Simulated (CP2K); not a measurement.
System: TiTeS, space group P3m1 (No. 156).

Starting cell:
```yaml
crystal:
  lattice:
    - [3.60350, 0.00000, 0.00000]
    - [-1.80175, 3.12072, 0.00000]
    - [0.00000, 0.00000, 6.52559]
  atoms:
    - { symbol: Te, position: [0.00000, 0.00000, 0.74701] }
    - { symbol: Ti, position: [0.33333, 0.66667, 0.03327] }
    - { symbol: S, position: [0.66667, 0.33333, 0.21972] }
```

Calculation (CP2K 2026.2): DFT in Gaussian orbitals with a plane-wave density, no spin polarisation; energies at scaled volumes of the given cell, shape and fractions fixed, counted from the fit's minimum, third-order Birch-Murnaghan fit. Level: PBE.

```
         setting                                                                                                                   value
          k mesh                                                                                                                   9×9×4
     occupations                                                                                                             Fermi–Dirac
  smearing width                                                                                                                 0.05 eV
      potentials                                                                                             GTH PBE with UZH TZVP basis
  density cutoff                                                                                                                 6123 eV
program settings  ngrids 5, rel cutoff ry 60, cutoff ry 450, basis sets Te TZVP-MOLOPT-PBE-GTH-q6, basis sets Ti TZVP-MOLOPT-PBE-GTH-q12
```

What does the calculation give for the energy and pressure against volume? The volume takes the values 22.99, 23.48, 23.97, 24.46, 24.95, 25.44, 25.93 Å³/atom.

A third-order Birch–Murnaghan fit gives V0 = 24.79 Å³/atom, B0 = 72 GPa and B′ = 4.1. The energy is 33.27 meV/atom at volume 22.99 Å³/atom and 10.86 meV/atom at 25.93 Å³/atom; the lowest computed point is at volume 24.95 Å³/atom (0.21 meV/atom). The pressure falls from 6.32 GPa at volume 22.99 Å³/atom to −2.94 GPa at 25.93 Å³/atom, and changes sign near 24.80 Å³/atom.

| volume (Å³/atom) | energy (meV/atom) | pressure (GPa) |
| --- | --- | --- |
| 22.99 | 33.27 | 6.32 |
| 23.48 | 17.01 | 4.36 |
| 23.97 | 6.45 | 2.59 |
| 24.46 | 1.03 | 0.99 |
| 24.95 | 0.21 | −0.46 |
| 25.44 | 3.64 | −1.76 |
| 25.93 | 10.86 | −2.94 |

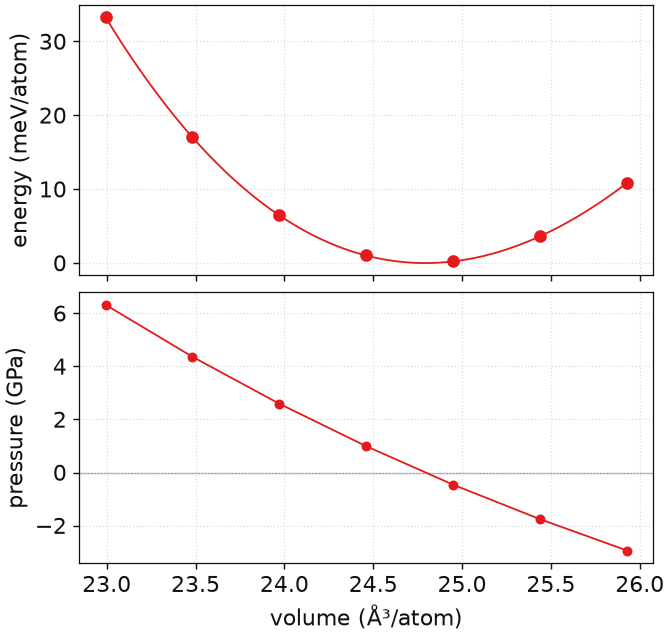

Note: shape and atomic fractions are frozen while scaling, which makes layered, chain and framework solids too stiff.

Time and hardware: the PBE equation of state behind this (3 atoms in its input) took 10 min of wall time on one thread of AMD EPYC (Zen 3). The host was shared, so the time is rough.
